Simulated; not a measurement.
# Angle-resolved view of the (001) face of hcp Y (4-atom slab)

Wanted: the bands by layer, the work function or ionisation potential, and valence spectra of the (001) face of hcp Y (4-atom slab).

Main program and level: unnamed code; DFT, PBEsol, plane-wave PAW, scalar-relativistic; PAW set soft_1.

### Step 1. Set-up

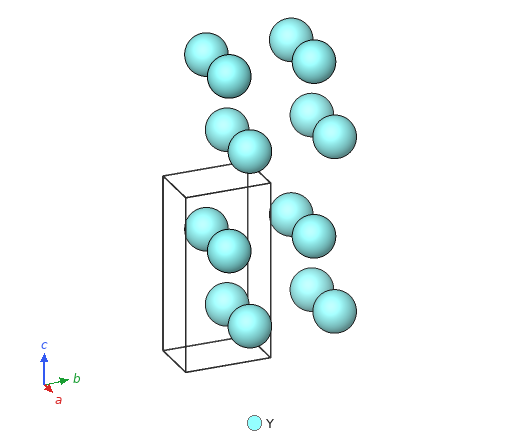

Start, viewed slightly off an axis; yttrium teal. 2×2×2 cells are drawn.

As a file:

```
Y
1.0
     3.64740    0.00000    0.00000
    -1.82370    3.15874    0.00000
     0.00000    0.00000    5.73060
Y
2
Direct
  0.66667 0.33333 0.75000
  0.33333 0.66667 0.25000
```

### Step 2. The crystal that the slab is cut from

The crystal itself, as given and without relaxation, is the reference for what the surface changes.

File input.yaml:

```yaml
crystal:
  lattice:
    - [3.6474, 0.0, 0.0]
    - [-1.8237, 3.1587410578, 0.0]
    - [0.0, 0.0, 5.7306]
  atoms:
    - { symbol: "Y", position: [0.6666666667, 0.3333333333, 0.75] }
    - { symbol: "Y", position: [0.3333333333, 0.6666666667, 0.25] }
kpoints:
  mp_grid: { grid: [6, 6, 4] }
scf:
  occupations: { method: fermi_dirac, width: 0.05 }
  n_extra_bands: 4
hamiltonian:
  xc: pbesol
  pseudopotentials: { kind: paw, paw: { folder: soft_1 }, xc_functional: pbe }
output:
  forces: true
  stress: true
```

Started as:

```console
$ dft run input.yaml --threads 4 --pin off --max-ram 14336MiB --backend cpu --events-out ev --progress --plain --runs-dir out
```

Numbers of over 12 decimals in the logs are rounded to 6 here.

The program printed:

```text
scf.n_extra_bands = 4 over 11 filled bands (N_el = 22.0): the run solves 15 bands
Engine: dft, x86_64-unknown-linux-gnu
Pseudopotentials: kind: paw
Pseudopotential: Y, paw, valence charge 11, recommended cutoff 420 eV (normal), soft_1/Y.paw
Functional definition: PBEsol
  exchange = pbesol_x
  correlation = pbesol_c
Crystal: 2 atoms, lattice volume = 66.023 Å³
Basis set: ecut = 420 eV, 1267 PW (Γ), exchange–correlation on 50×50×80 points (8 copies of the dense FFT grid, shifted against one another)
Bands: 15, of which v1, the nominal top of the filled ones, is band 11 counted from 1 (10 counted from 0)
Symmetry: 24 space group operations
Space group: P63/mmc (ITA 194), of the structure as read, at distance tolerance 4.0e-5 Å
k-points: 21 of 144
Non-local potential: Y, projectors of the file, l = 0: 3, l = 1: 2, l = 2: 2, l = 3: 1
PAW form: soft (Blöchl's): semilocal exchange-correlation on the pseudo side does not see the compensation charge
PAW frozen core: Y, regenerated for the run's functional, and the local potential with it (the file was generated under x = pbe(κ = 0.804, μ = 0.219515), c = pbe(β = 0.066725))
PAW one-centre angular grid: Y, 590 points (default); XC on 64 Gauss nodes
Initial density: superposition of atomic densities (chi_scale 0.1, normalization cell)
Initial wavefunctions: pseudopotential atomic-orbital guess
Functional: x = pbesol(κ = 0.804, μ = 0.123457), c = pbesol(β = 0.046)
SCF iter   1: F=—  HF=-7590.261550 eV  |F-HF|=—  |Δ(HF+E_count)|=         —  Δρ=1.38e-2  dr2=2.06e-1  ethr=3.10e-3  ⟨swp⟩=4.6  Hψ=1399  notcnv=0
preconditioner: auto → Kerker (q_TF=auto, 2.272 Å⁻¹)  [metal: Δε(μ)=0.074 eV  Ē_g=2.607 eV  σ=0.050 eV  W_gap=0.35  n_scr=22 (ndim 8)  ℏωp=11.2 eV  f_vac=0.000  D(μ)=3.59/eV (n_scr^D=34)]
SCF iter   2: F=—  HF=-7590.218664 eV  |F-HF|=—  |Δ(HF+E_count)|=   4.29e-2  Δρ=8.82e-3  dr2=8.37e-2  ethr=9.38e-4  ⟨swp⟩=2.0  Hψ=529  notcnv=0
SCF iter   3: F=—  HF=-7590.191684 eV  |F-HF|=—  |Δ(HF+E_count)|=   2.70e-2  Δρ=1.33e-3  dr2=1.17e-3  ethr=3.80e-4  ⟨swp⟩=3.1  Hψ=628  notcnv=0
SCF iter   4: F=—  HF=-7590.191644 eV  |F-HF|=—  |Δ(HF+E_count)|=   3.93e-5  Δρ=2.04e-4  dr2=2.44e-5  ethr=5.33e-6  ⟨swp⟩=1.7  Hψ=360  notcnv=0
SCF iter   5: F=—  HF=-7590.191639 eV  |F-HF|=—  |Δ(HF+E_count)|=   4.81e-6  Δρ=4.82e-5  dr2=1.07e-6  ethr=1.11e-7  ⟨swp⟩=2.1  Hψ=545  notcnv=0
SCF iter   6: F=-7590.191640 eV  HF=-7590.191640 eV  |F-HF|=5.33e-9  |Δ(HF+E_count)|=   1.15e-7  Δρ=8.50e-6  dr2=3.50e-8  ethr=4.55e-10  ⟨swp⟩=4.0  Hψ=1061  notcnv=0
SCF 1 converged in 6 iterations: F = -7590.191640 eV  dr2 = 3.50e-8
  greatest PAW one-centre occupation: 0.993 electrons in one spin orbital (limit 2), on the Y atom at site 1 (counted from 0), in its partial waves of l = 0
SCF converged after 6 iterations
Free energy (F): -7590.191640 eV
Harris-Foulkes:  -7590.191640 eV  (|F-HF|=5.33e-9)
Internal energy: -7590.159913 eV  (E = F + TS)
E sigma→0 (E₀):  -7590.175776 eV
Entropy (-TS):   -0.031727 eV (-15.863 meV/atom)
Fermi energy:    9.246132 eV
--- Per-component energies (eV) ---
  E_band       = -245.739543
  E_kinetic    = 629.497156
  E_local      = -1210.702141  (includes V_loc(G=0)·N_el)
  E_nonlocal   = 56.941601
  E_hartree    = 382.687156
  E_xc         = -352.961908
  E_vxc        = -407.810008  (∫ρ·V_xc dr)
  E_paw        = -5527.570253  (= ΣΔE_a)
  E_vpaw       = -79.038648  (= ΣTr[D̂ρ^β])
  E_aug_tail   = 0.000046  (compensation charges beyond the density's cutoff)
  E_ewald      = -1568.349115
  E_core_change = 0.297547  (= ΣΔE_core)
  E_smearing   = -0.031727  (= −TS)
  E_closure    = -0.000000  (closes the sum)
  Σ components = -7590.191640   (vs F -7590.191640, Δ=0.00e0)
--- Forces (eV/Å), atoms counted from 1 ---
  atom   1  Y      0.00000000     0.00000000     0.00000000
  atom   2  Y      0.00000000    -0.00000000    -0.00000000
  max |Σ_I F_I| component: 9.25e-18 eV/Å
--- Stress (GPa, compression-positive) ---
       -1.655354      -0.000000       0.000000
       -0.000000      -1.655354      -0.000000
        0.000000      -0.000000      -2.642099
  P = ⅓ Tr σ = -1.9843 GPa (-19.843 kbar)
```

It took 1.2 s on 4 threads of Intel Xeon at 2.50GHz (Skylake/Cascade Lake), shared host; peak memory 0.34 GiB; 2.8 s of CPU time.

Numbers from this step:

| Item | Value |
| --- | --- |
| free energy | -7590.1916 eV |
| energy at zero smearing | -7590.1758 eV |
| smearing term TS | 0.03173 eV |
| Fermi energy | 9.246 eV |
| symmetry operations | 24 |
| pressure | -1.984 GPa |

At -2.0 GPa the cell is away from the equilibrium volume of this level: left free, it would shrink.

### Step 3. Relaxing the atoms

System of this step: Y. The cell holds 4 atoms: 4 Y. Cell: a = 3.647 Å, b = 3.647 Å, c = 24.596 Å, α = 90.0°, β = 90.0°, γ = 120.0°. It derives from Y. How the cell was made: stoichiometric; both faces alike. Regions: L1, 1 atom (1 Y); L2, 1 atom (1 Y); L3, 1 atom (1 Y); rest, 1 atom (1 Y). Vacuum lies along c.

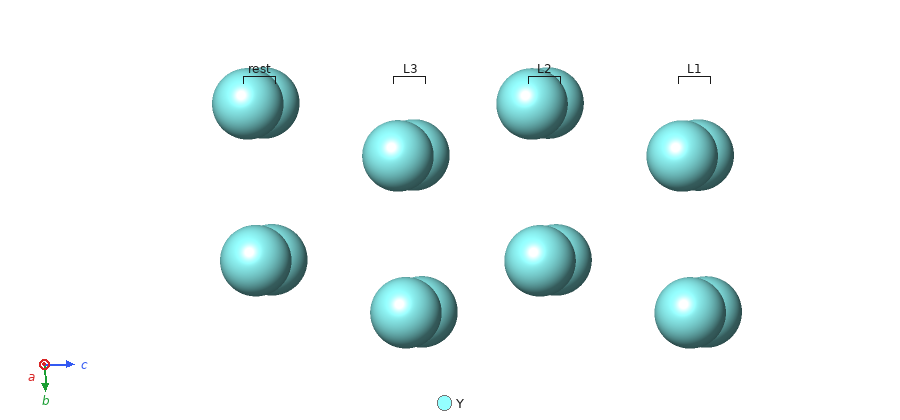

The cell of this step (yttrium teal). 2×2×1 cells are drawn.

The cut or typed positions aren't at rest, and spectra shift with geometry, so the relaxation comes first. 2 atoms are held to stand for the bulk.

File input.yaml:

```yaml
crystal:
  lattice:
    - [3.6474, 0.0, 0.0]
    - [-1.8237, 3.1587410578, 0.0]
    - [0.0, 0.0, 24.5959]
  atoms:
    - { symbol: "Y", position: [0.333333333, 0.666666667, 0.674742538] }
    - { symbol: "Y", position: [0.666666667, 0.333333333, 0.558247513] }
    - { symbol: "Y", position: [0.333333333, 0.666666667, 0.441752487] }
    - { symbol: "Y", position: [0.666666667, 0.333333333, 0.325257462] }
kpoints:
  mp_grid: { grid: [12, 12, 1] }
scf:
  occupations: { method: fermi_dirac, width: 0.05 }
  n_extra_bands: 8
hamiltonian:
  xc: pbesol
  pseudopotentials: { kind: paw, paw: { folder: soft_1 }, xc_functional: pbe }
output:
  forces: true
  write_potential: true
  volumetric_format: []
relax:
  f_tol: 0.03
  max_steps: 45
  constraints: [{ sites: [1, 2] }]
```

The program printed:

```text
[...]
Crystal: 4 atoms, lattice volume = 283.374 Å³
Basis set: ecut = 420 eV, 5483 PW (Γ), exchange–correlation on 50×50×360 points (8 copies of the dense FFT grid, shifted against one another)
Bands: 30, of which v1, the nominal top of the filled ones, is band 22 counted from 1 (21 counted from 0)
Symmetry: 12 space group operations
[...]
k-points: 19 of 144
[...]
SCF iter   1: F=—  HF=-15180.948446 eV  |F-HF|=—  |Δ(HF+E_count)|=         —  Δρ=2.00e-2  dr2=2.88e1  ethr=3.10e-3  ⟨swp⟩=8.5  Hψ=2668  notcnv=0
[...]
SCF iter   9: F=-15178.755859 eV  HF=-15178.755872 eV  |F-HF|=1.31e-5  |Δ(HF+E_count)|=   4.98e-7  Δρ=1.63e-5  dr2=1.57e-5  ethr=5.11e-8  ⟨swp⟩=10.5  Hψ=4176  notcnv=0
SCF 1 converged in 9 iterations: F = -15178.755859 eV  dr2 = 1.57e-5
[...]
relax step   1: F+E_penalty+E_count = -15178.75585911 eV  Δ(F+E_penalty+E_count) = +0.000e0 eV  max|allowed force component| = 3.134e-1 eV/Å  Δτ_max = 0.0000 Å  (9 SCF iters, dr2 threshold 2.25e-5 eV, accepted)
[...]
SCF iter   1: F=—  HF=-15178.891931 eV  |F-HF|=—  |Δ(HF+E_count)|=         —  Δρ=6.10e-3  dr2=1.61e0  ethr=3.10e-3  ⟨swp⟩=5.1  Hψ=1646  notcnv=0
[...]
SCF iter   7: F=-15178.808520 eV  HF=-15178.808520 eV  |F-HF|=1.33e-8  |Δ(HF+E_count)|=   1.56e-6  Δρ=8.65e-6  dr2=5.89e-7  ethr=1.40e-8  ⟨swp⟩=11.2  Hψ=4128  notcnv=0
SCF 2 converged in 7 iterations: F = -15178.808520 eV  dr2 = 5.89e-7
relax step   2: F+E_penalty+E_count = -15178.80852002 eV  Δ(F+E_penalty+E_count) = -5.266e-2 eV  max|allowed force component| = 2.209e-2 eV/Å  Δτ_max = 0.1655 Å  (7 SCF iters, dr2 threshold 6.14e-6 eV, accepted)
iter 1 solved again at ethr=1.34e-9 eV; its pass at ethr=3.10e-3 eV (dr2=5.89e-7 eV) is discarded
[...]
SCF iter   3: F=-15178.808520 eV  HF=-15178.808520 eV  |F-HF|=2.07e-9  |Δ(HF+E_count)|=   3.69e-8  Δρ=2.35e-6  dr2=6.64e-8  ethr=2.27e-10  ⟨swp⟩=7.5  Hψ=3802  notcnv=0
SCF 3 converged in 3 iterations: F = -15178.808520 eV  dr2 = 6.64e-8
relax step   3: F+E_penalty+E_count = -15178.80852024 eV  Δ(F+E_penalty+E_count) = -2.271e-7 eV  max|allowed force component| = 2.234e-2 eV/Å  Δτ_max = 0.0000 Å  (3 SCF iters, accepted)
NSCF: frozen V_eff on 19 k-points
the band table was solved once a step of the walk had ended and its energy, with any forces and stress, was formed, with the checks that follow a solve (2735 applications of the Hamiltonian). They found nothing against the state; the energy, forces and stress were not computed again (output.eigenvalues in the input reference)
WARN: The output density's exchange-correlation potential varies sharply where the density is thin. Do not read a vacuum level from v_tot or v_xc, or from such a field of the output density. On a cell that repeats whose density bears no net charge and no dipole along the vacuum's axis use v_es (v_loc + v_h of the components); under efield.dipole_correction with no amplitude use v_es + v_field, which holds any externa [...]
SCF converged after 3 iterations
Free energy (F): -15178.808520 eV
[...]
Internal energy: -15178.721269 eV  (E = F + TS)
E sigma→0 (E₀):  -15178.764895 eV
Entropy (-TS):   -0.087251 eV (-21.813 meV/atom)
Fermi energy:    2.649896 eV
[...]
--- Forces (eV/Å), atoms counted from 1 ---
  atom   1  Y      0.00000000    -0.00000000     0.02234415
  atom   2  Y      0.00000000     0.00000000    -0.10947447
  atom   3  Y      0.00000000    -0.00000000     0.10947447
  atom   4  Y      0.00000000     0.00000000    -0.02234415
  max |Σ_I F_I| component: 6.94e-18 eV/Å
--- Band table (eV; the first three rows and the last of 19) ---
  k-point 0: bands = [... 18 lower, -0.1603, 0.6303, 2.8002, 2.8113, 3.6114, 4.1270, 4.1344, 4.1344, ... 4 higher]
  k-point 1: bands = [... 18 lower, -0.0251, 0.7679, 2.8028, 2.8336, 3.4317, 3.9384, 4.0342, 4.0570, ... 4 higher]
  k-point 2: bands = [... 18 lower, 0.3474, 1.1401, 2.7415, 2.8527, 3.0433, 3.5489, 3.5739, 3.9117, ... 4 higher]
  k-point 18: bands = [... 18 lower, 2.0440, 2.1042, 2.2774, 2.5692, 2.5692, 3.1420, 3.1420, 3.1819, ... 4 higher]
--- Relaxed structure (3 steps of the walk, 3 accepted, 0 SCFs on fresh bases) ---
  F+E_penalty+E_count = -15178.80852024 eV   max|allowed force component| = 2.234e-2 eV/Å
  atoms:
    - { symbol: Y, position: [0.333333, 0.666667, 0.668014] }
    - { symbol: Y, position: [0.666667, 0.333333, 0.558247513] }
    - { symbol: Y, position: [0.333333, 0.666667, 0.441752487] }
    - { symbol: Y, position: [0.666667, 0.333333, 0.331986] }
```

Wall time 17 s (4 threads); peak memory 0.67 GiB.

The steps of the relaxation:

| step | energy less that of the first step (eV) | largest force component (eV/Å) |
| --- | --- | --- |
| 1 | 0.0000 | 0.3134 |
| 2 | -0.0527 | 0.0221 |
| 3 | -0.0527 | 0.0223 |

Forces are held to the 12 operations that the run works with; a distortion that breaks them can't arise in this run.

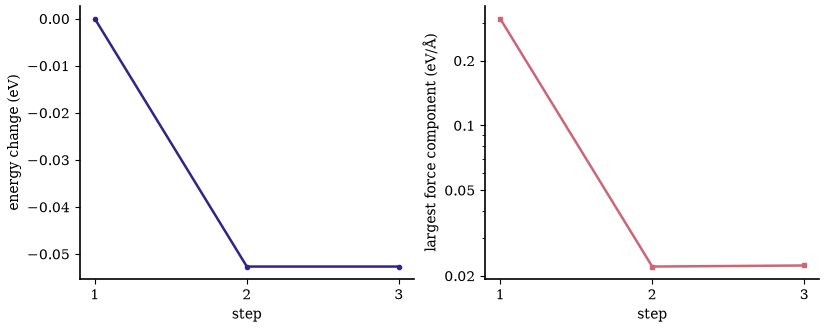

Energy and largest force along the relaxation.

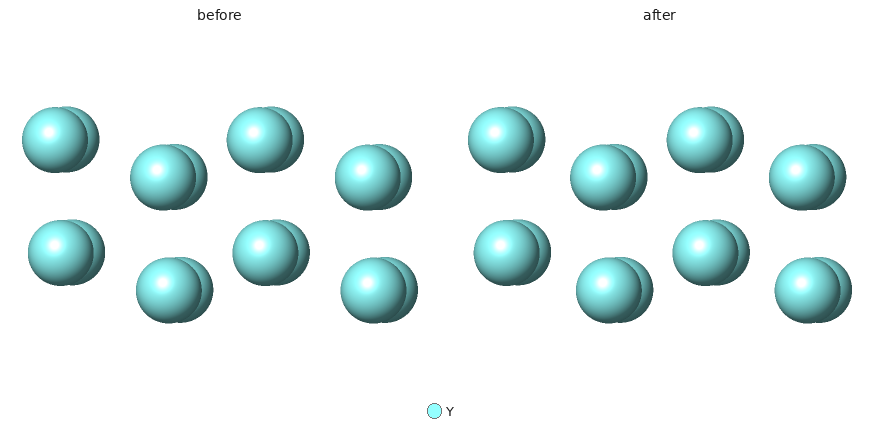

The structure before and after the relaxation, drawn at the same scale.

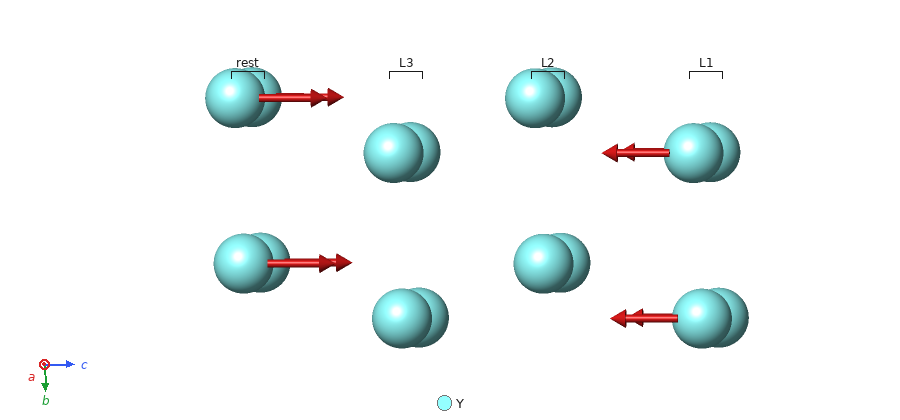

Displacements in the relaxation, exaggerated; the longest in the cell stands for 0.17 Å. 2×2×1 cells are drawn.

The atoms that moved most (Å):

| atom | dx | dy | dz | length |
| --- | --- | --- | --- | --- |
| Y1 | 0.000 | 0.000 | -0.165 | 0.165 |
| Y4 | 0.000 | 0.000 | 0.165 | 0.165 |

Numbers from this step:

* free energy: -15178.8085 eV
* energy at zero smearing: -15178.7649 eV
* smearing term TS: 0.08725 eV
* Fermi energy: 2.650 eV
* symmetry operations: 12
* work function, upper face: 3.299 eV
* work function, lower face: 3.299 eV

The relaxation ends 13 meV an atom lower, with a largest force component of 0.022 eV/Å on the free atoms.

(Part 1 of 3 ends here.)

[Logs are printed without paths, hosts, clocks, repeated set-up lines and the standing remarks that a program may print on its own settings, such as how far it seeks lower states.]

[Hosts, paths, dates, database ids (printed as entryN), source tags and the programs' standing remarks are cut or masked in the printed files.]

[Maps of the electrostatic potential energy from the program leave out the sawtooth potential of an applied field or a dipole correction, so their vacuum need not be flat; work functions include it.]
